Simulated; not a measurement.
## Ti: elastic-constant calculation (part 1 of 2)

Ti (2 atoms in the cell), computed with DFT, r2SCAN, PAW with the program's default frozen-core files, scalar-relativistic; elastic constants from stresses of strained cells, no spin polarisation.

The structure derives from an entry of the Crystallography Open Database. It belongs to a series of runs on one base structure; here: ions clamped, PAW files. Figures and captions count atoms from 1; the log counts them from 0 in places.

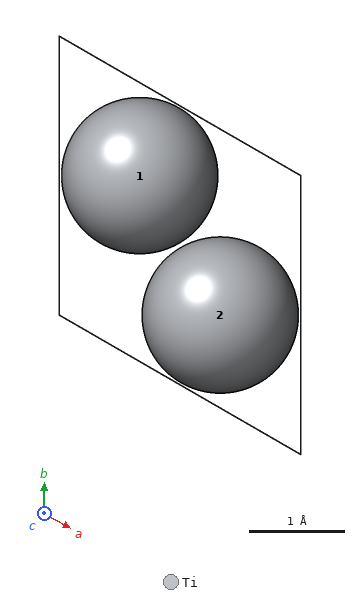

Figure 1. The structure (spheres-only view of the cell of the calculation, along the c axis; atoms are numbered from 1 in the order of the input). An atom can appear more than once, as a periodic image.

Key numbers

| quantity | value |
| --- | --- |
| outcome | converged |
| space group (tolerance 0.01 Å) | P6₃/mmc (194) |
| electrons treated | 24 |
| free energy | −5008.7699 eV |
| Fermi energy | 13.436 eV |
| pressure | 0.00 GPa |
| largest force (length of the vector) | under 0.001 eV/Å |
| hardware | 1 thread of Arm Neoverse V2, 24 GiB of memory available, shared host |
| wall time | 2.9 min |
| peak memory | 0.78 GiB |

Input file
```yaml
crystal:
  lattice:
    - [2.93580513035, 0.0, 0.0]
    - [-1.46790256517, 2.54248182344, 0.0]
    - [0.0, 0.0, 4.6420719206]
  atoms:
    - { symbol: Ti, position: [0.333333333333, 0.666666666667, 0.25] }
    - { symbol: Ti, position: [0.666666666667, 0.333333333333, 0.75] }
kpoints:
  mp_grid: { grid: [16, 16, 10] }
scf:
  occupations: { method: fermi_dirac, width: 0.1 }
hamiltonian:
  xc: r2scan
  pseudopotentials: { kind: paw }
elastic:
  mode: clamped_ion
  stencil: two_point
  amplitude: 0.008
```

Launched with:
```bash
dft run input.yaml --threads 1 --pin off --max-ram 2560MiB --backend cpu --events-out ev --progress --plain --runs-dir out
```

The program's output
```
Engine: dft, aarch64-unknown-linux-gnu
Pseudopotentials: kind: paw
Pseudopotential: Ti, paw, valence charge 12, recommended cutoff 500 eV (meta_gga), Ti.paw
Functional definition: r2SCAN
  parameter k0 = 0.174
  parameter k1 = 0.065
  parameter a1 = 4.9479
  exchange = r2scan_x(k0 = k0, k1 = k1, a1 = a1)
  correlation = r2scan_c
Crystal: 2 atoms, lattice volume = 34.649 Å³
Basis set: ecut = 500 eV, 881 PW (Γ), exchange–correlation on 96×96×144 points (64 copies of the dense FFT grid, shifted against one another)
Bands: 16, of which v1, the nominal top of the filled ones, is band 12 counted from 1 (11 counted from 0)
Symmetry: 24 space group operations
Space group: P63/mmc (ITA 194), of the structure as read, at distance tolerance 3.3e-5 Å
k-points: 180 of 2560
Non-local potential: Ti, projectors of the file, l = 0: 3, l = 1: 2, l = 2: 3, l = 3: 1
PAW form: soft (Blöchl's): semilocal exchange-correlation on the pseudo side does not see the compensation charge
PAW frozen core: Ti, regenerated for the run's functional (the file was generated under x = pbe(κ = 0.804, μ = 0.2195149727645171), c = pbe(β = 0.06672455060314922))
PAW one-centre angular grid: Ti, 590 points (default); XC on 160 Gauss nodes
Initial density: superposition of atomic densities (neutral atoms: chi_scale 0, normalization atom), corrected by the library's trained network
Initial wavefunctions: pseudopotential atomic-orbital guess
Functional: x = r2scan, c = r2scan; τ floored in thin density (d = 2e-4 eV/Å³)
SCF iter   1: F=—  HF=-5008.725059 eV  |F-HF|=—  |Δ(HF+E_count)|=         —  Δρ=1.63e-2  dr2=8.20e-2  dr2_τ=1.56e-2  ethr=1.77e-3  ⟨swp⟩=3.5  Hψ=11988  notcnv=0
preconditioner: auto → none  [metal: Δε(μ)=0.038 eV  Ē_g=3.155 eV  σ=0.100 eV  W_gap=0.09  n_scr=8 (ndim 8)  ℏωp=17.8 eV  f_vac=0.000  D(μ)=1.83/eV (n_scr^D=22)  sad-step TF]
SCF iter   2: F=—  HF=-5008.768985 eV  |F-HF|=—  |Δ(HF+E_count)|=   4.39e-2  Δρ=5.73e-3  dr2=9.85e-3  dr2_τ=7.83e-4  ethr=3.42e-4  ⟨swp⟩=2.8  Hψ=6793  notcnv=0
SCF iter   3: F=—  HF=-5008.769340 eV  |F-HF|=—  |Δ(HF+E_count)|=   3.56e-4  Δρ=1.57e-3  dr2=3.51e-4  dr2_τ=9.99e-5  ethr=4.10e-5  ⟨swp⟩=3.0  Hψ=5508  notcnv=0
SCF iter   4: F=—  HF=-5008.769906 eV  |F-HF|=—  |Δ(HF+E_count)|=   5.66e-4  Δρ=3.57e-4  dr2=1.72e-5  dr2_τ=2.24e-6  ethr=1.46e-6  ⟨swp⟩=2.0  Hψ=4665  notcnv=0
SCF iter   5: F=—  HF=-5008.769936 eV  |F-HF|=—  |Δ(HF+E_count)|=   3.02e-5  Δρ=2.44e-5  dr2=1.10e-7  dr2_τ=1.12e-8  ethr=7.18e-8  ⟨swp⟩=2.0  Hψ=4687  notcnv=0
SCF iter   6: F=—  HF=-5008.769936 eV  |F-HF|=—  |Δ(HF+E_count)|=   2.22e-7  Δρ=4.83e-6  dr2=4.36e-9  dr2_τ=3.77e-10  ethr=4.60e-10  ⟨swp⟩=2.2  Hψ=4815  notcnv=0
SCF iter   7: F=—  HF=-5008.769936 eV  |F-HF|=—  |Δ(HF+E_count)|=   1.59e-9  Δρ=8.83e-7  dr2=1.95e-10  dr2_τ=9.94e-12  ethr=1.81e-11  ⟨swp⟩=3.0  Hψ=5410  notcnv=0
SCF iter   8: F=—  HF=-5008.769936 eV  |F-HF|=—  |Δ(HF+E_count)|=  8.19e-12  Δρ=1.39e-7  dr2=4.65e-12  dr2_τ=1.82e-13  ethr=8.11e-13 (applied; sched 1.00e-12)  ⟨swp⟩=3.0  Hψ=5951  notcnv=0
SCF iter   9: F=-5008.769936 eV  HF=-5008.769936 eV  |F-HF|=0.00e0  |Δ(HF+E_count)|=  9.09e-13  Δρ=1.76e-8  dr2=6.92e-14  dr2_τ=1.73e-15  ethr=1.00e-12  ⟨swp⟩=2.6  Hψ=11010  notcnv=0
SCF 1 converged in 9 iterations: F = -5008.769936 eV  dr2 = 6.92e-14
  greatest PAW one-centre occupation: 1.000 electrons in one spin orbital (limit 2), on the Ti atom at site 1 (counted from 0), in its partial waves of l = 1
Initial density: handed on by an earlier stage of this run
Initial wavefunctions: those handed on with the density
iter 1 solved again at ethr=1.00e-12 eV; its pass at ethr=3.10e-3 eV (dr2=7.57e-14 eV) is discarded
SCF iter   1: F=—  HF=-5008.769936 eV  |F-HF|=—  |Δ(HF+E_count)|=         —  Δρ=1.77e-8  dr2=6.93e-14  dr2_τ=1.73e-15  ethr=1.00e-12  ⟨swp⟩=1.4  Hψ=17020  notcnv=0
preconditioner: auto → none  [metal: Δε(μ)=0.008 eV  Ē_g=3.070 eV  σ=0.100 eV  W_gap=0.02  n_scr=8 (ndim 8)  ℏωp=17.8 eV  f_vac=0.000  D(μ)=1.88/eV (n_scr^D=22)]
SCF iter   2: F=-5008.769936 eV  HF=-5008.769936 eV  |F-HF|=9.09e-13  |Δ(HF+E_count)|=    0.00e0  Δρ=9.64e-9  dr2=1.70e-14  dr2_τ=1.49e-15  ethr=1.00e-12  ⟨swp⟩=3.6  Hψ=8370  notcnv=0
SCF 2 converged in 2 iterations: F = -5008.769936 eV  dr2 = 1.70e-14
Crystal: 2 atoms, lattice volume = 34.372 Å³
Basis set: ecut = 500 eV, 865 PW (Γ), exchange–correlation on 96×96×144 points (64 copies of the dense FFT grid, shifted against one another)
Symmetry: 8 space group operations
k-points: 438 of 2560
iter 1 solved again at ethr=4.64e-7 eV; its pass at ethr=3.10e-3 eV (dr2=1.11e-4 eV) is discarded
SCF iter   1: F=—  HF=-5008.765348 eV  |F-HF|=—  |Δ(HF+E_count)|=         —  Δρ=6.47e-4  dr2=1.22e-4  dr2_τ=1.70e-3  ethr=4.64e-7  ⟨swp⟩=2.0  Hψ=47789  notcnv=0
preconditioner: auto → none  [metal: Δε(μ)=0.004 eV  Ē_g=3.092 eV  σ=0.100 eV  W_gap=0.01  n_scr=8 (ndim 8)  ℏωp=17.9 eV  f_vac=0.000  D(μ)=1.86/eV (n_scr^D=22)]
SCF iter   2: F=—  HF=-5008.768417 eV  |F-HF|=—  |Δ(HF+E_count)|=   3.07e-3  Δρ=2.89e-4  dr2=1.63e-5  dr2_τ=3.44e-6  ethr=4.64e-7  ⟨swp⟩=2.0  Hψ=12967  notcnv=0
SCF iter   3: F=—  HF=-5008.768420 eV  |F-HF|=—  |Δ(HF+E_count)|=   3.60e-6  Δρ=1.52e-4  dr2=4.09e-6  dr2_τ=3.51e-7  ethr=6.81e-8  ⟨swp⟩=2.4  Hψ=9944  notcnv=0
SCF iter   4: F=—  HF=-5008.768426 eV  |F-HF|=—  |Δ(HF+E_count)|=   5.20e-6  Δρ=6.10e-5  dr2=1.10e-6  dr2_τ=8.68e-8  ethr=1.70e-8  ⟨swp⟩=2.2  Hψ=11605  notcnv=0
SCF iter   5: F=—  HF=-5008.768425 eV  |F-HF|=—  |Δ(HF+E_count)|=   8.73e-7  Δρ=1.39e-5  dr2=4.82e-8  dr2_τ=1.97e-9  ethr=4.59e-9  ⟨swp⟩=2.7  Hψ=13431  notcnv=0
SCF iter   6: F=—  HF=-5008.768425 eV  |F-HF|=—  |Δ(HF+E_count)|=   5.38e-9  Δρ=2.83e-6  dr2=2.34e-9  dr2_τ=7.24e-11  ethr=2.01e-10  ⟨swp⟩=3.0  Hψ=12603  notcnv=0
SCF iter   7: F=—  HF=-5008.768425 eV  |F-HF|=—  |Δ(HF+E_count)|=  3.95e-10  Δρ=5.09e-7  dr2=7.17e-11  dr2_τ=3.18e-12  ethr=9.75e-12  ⟨swp⟩=2.4  Hψ=11709  notcnv=0
SCF iter   8: F=—  HF=-5008.768425 eV  |F-HF|=—  |Δ(HF+E_count)|=  1.73e-11  Δρ=1.80e-7  dr2=8.72e-12  dr2_τ=3.81e-13  ethr=2.99e-13 (applied; sched 1.00e-12)  ⟨swp⟩=2.4  Hψ=10079  notcnv=0
SCF iter   9: F=—  HF=-5008.768425 eV  |F-HF|=—  |Δ(HF+E_count)|=  1.82e-12  Δρ=6.43e-8  dr2=1.16e-12  dr2_τ=4.48e-14  ethr=3.63e-14 (applied; sched 1.00e-12)  ⟨swp⟩=2.2  Hψ=10265  notcnv=0
SCF iter  10: F=-5008.768425 eV  HF=-5008.768425 eV  |F-HF|=9.09e-13  |Δ(HF+E_count)|=  9.09e-13  Δρ=5.76e-9  dr2=6.70e-15  dr2_τ=6.21e-16  ethr=1.00e-12  ⟨swp⟩=1.9  Hψ=23393  notcnv=0
SCF 3 converged in 10 iterations: F = -5008.768425 eV  dr2 = 6.70e-15
Crystal: 2 atoms, lattice volume = 34.927 Å³
Basis set: ecut = 500 eV, 889 PW (Γ), exchange–correlation on 96×96×144 points (64 copies of the dense FFT grid, shifted against one another)
iter 1 solved again at ethr=2.09e-9 eV; its pass at ethr=3.10e-3 eV (dr2=5.02e-7 eV) is discarded
SCF iter   1: F=—  HF=-5008.768525 eV  |F-HF|=—  |Δ(HF+E_count)|=         —  Δρ=1.02e-4  dr2=5.18e-7  dr2_τ=8.15e-7  ethr=2.09e-9  ⟨swp⟩=2.0  Hψ=45682  notcnv=0
preconditioner: auto → none  [metal: Δε(μ)=0.002 eV  Ē_g=3.052 eV  σ=0.100 eV  W_gap=0.00  n_scr=8 (ndim 8)  ℏωp=17.8 eV  f_vac=0.000  D(μ)=1.89/eV (n_scr^D=22)]
SCF iter   2: F=—  HF=-5008.768535 eV  |F-HF|=—  |Δ(HF+E_count)|=   9.39e-6  Δρ=4.96e-5  dr2=5.20e-8  dr2_τ=2.19e-7  ethr=2.09e-9  ⟨swp⟩=2.0  Hψ=12686  notcnv=0
SCF iter   3: F=—  HF=-5008.768536 eV  |F-HF|=—  |Δ(HF+E_count)|=   1.65e-6  Δρ=2.49e-5  dr2=1.58e-8  dr2_τ=5.13e-8  ethr=2.17e-10  ⟨swp⟩=2.2  Hψ=9285  notcnv=0
SCF iter   4: F=—  HF=-5008.768537 eV  |F-HF|=—  |Δ(HF+E_count)|=   5.39e-7  Δρ=2.40e-6  dr2=1.58e-9  dr2_τ=1.31e-10  ethr=6.57e-11  ⟨swp⟩=2.2  Hψ=12292  notcnv=0
SCF iter   5: F=—  HF=-5008.768537 eV  |F-HF|=—  |Δ(HF+E_count)|=  1.86e-10  Δρ=7.49e-7  dr2=6.04e-11  dr2_τ=3.45e-11  ethr=6.60e-12  ⟨swp⟩=2.9  Hψ=14064  notcnv=0
SCF iter   6: F=—  HF=-5008.768537 eV  |F-HF|=—  |Δ(HF+E_count)|=  2.98e-10  Δρ=1.78e-7  dr2=5.05e-12  dr2_τ=1.14e-12  ethr=2.52e-13 (applied; sched 1.00e-12)  ⟨swp⟩=2.1  Hψ=9141  notcnv=0
SCF iter   7: F=—  HF=-5008.768537 eV  |F-HF|=—  |Δ(HF+E_count)|=  1.09e-11  Δρ=2.87e-8  dr2=2.30e-13  dr2_τ=1.21e-14  ethr=2.10e-14 (applied; sched 1.00e-12)  ⟨swp⟩=2.4  Hψ=10491  notcnv=0
SCF iter   8: F=-5008.768537 eV  HF=-5008.768537 eV  |F-HF|=9.09e-13  |Δ(HF+E_count)|=  1.82e-12  Δρ=8.61e-9  dr2=2.45e-14  dr2_τ=7.91e-16  ethr=1.00e-12  ⟨swp⟩=3.2  Hψ=19672  notcnv=0
SCF 4 converged in 8 iterations: F = -5008.768537 eV  dr2 = 2.45e-14
iter 1 solved again at ethr=2.84e-7 eV; its pass at ethr=3.10e-3 eV (dr2=6.81e-5 eV) is discarded
SCF iter   1: F=—  HF=-5008.765420 eV  |F-HF|=—  |Δ(HF+E_count)|=         —  Δρ=5.40e-4  dr2=7.19e-5  dr2_τ=1.70e-3  ethr=2.84e-7  ⟨swp⟩=2.0  Hψ=19682  notcnv=0
preconditioner: auto → none  [metal: Δε(μ)=0.004 eV  Ē_g=3.096 eV  σ=0.100 eV  W_gap=0.01  n_scr=8 (ndim 8)  ℏωp=17.9 eV  f_vac=0.000  D(μ)=1.86/eV (n_scr^D=22)]
SCF iter   2: F=—  HF=-5008.768632 eV  |F-HF|=—  |Δ(HF+E_count)|=   3.21e-3  Δρ=3.37e-4  dr2=2.41e-5  dr2_τ=3.63e-6  ethr=2.84e-7  ⟨swp⟩=2.0  Hψ=5356  notcnv=0
SCF iter   3: F=—  HF=-5008.768630 eV  |F-HF|=—  |Δ(HF+E_count)|=   1.31e-6  Δρ=1.99e-4  dr2=7.85e-6  dr2_τ=4.52e-7  ethr=1.00e-7  ⟨swp⟩=1.3  Hψ=3154  notcnv=0
SCF iter   4: F=—  HF=-5008.768635 eV  |F-HF|=—  |Δ(HF+E_count)|=   4.98e-6  Δρ=6.95e-5  dr2=1.62e-6  dr2_τ=1.06e-7  ethr=3.27e-8  ⟨swp⟩=2.0  Hψ=4909  notcnv=0
SCF iter   5: F=—  HF=-5008.768635 eV  |F-HF|=—  |Δ(HF+E_count)|=   2.86e-7  Δρ=2.98e-5  dr2=2.39e-7  dr2_τ=8.16e-9  ethr=6.76e-9  ⟨swp⟩=2.9  Hψ=5476  notcnv=0
SCF iter   6: F=—  HF=-5008.768635 eV  |F-HF|=—  |Δ(HF+E_count)|=   2.23e-8  Δρ=6.49e-6  dr2=1.31e-8  dr2_τ=2.97e-10  ethr=9.97e-10  ⟨swp⟩=2.5  Hψ=4769  notcnv=0
SCF iter   7: F=—  HF=-5008.768635 eV  |F-HF|=—  |Δ(HF+E_count)|=   1.25e-9  Δρ=1.75e-6  dr2=8.77e-10  dr2_τ=3.25e-11  ethr=5.45e-11  ⟨swp⟩=2.1  Hψ=4188  notcnv=0
SCF iter   8: F=—  HF=-5008.768635 eV  |F-HF|=—  |Δ(HF+E_count)|=  1.68e-10  Δρ=4.57e-7  dr2=5.92e-11  dr2_τ=2.00e-12  ethr=3.65e-12  ⟨swp⟩=2.7  Hψ=4952  notcnv=0
SCF iter   9: F=-5008.768635 eV  HF=-5008.768635 eV  |F-HF|=9.09e-13  |Δ(HF+E_count)|=  1.36e-11  Δρ=9.64e-9  dr2=1.97e-14  dr2_τ=1.25e-15  ethr=1.00e-12  ⟨swp⟩=2.9  Hψ=11676  notcnv=0
SCF 5 converged in 9 iterations: F = -5008.768635 eV  dr2 = 1.97e-14
Basis set: ecut = 500 eV, 905 PW (Γ), exchange–correlation on 96×96×144 points (64 copies of the dense FFT grid, shifted against one another)
iter 1 solved again at ethr=1.32e-9 eV; its pass at ethr=3.10e-3 eV (dr2=3.18e-7 eV) is discarded
```
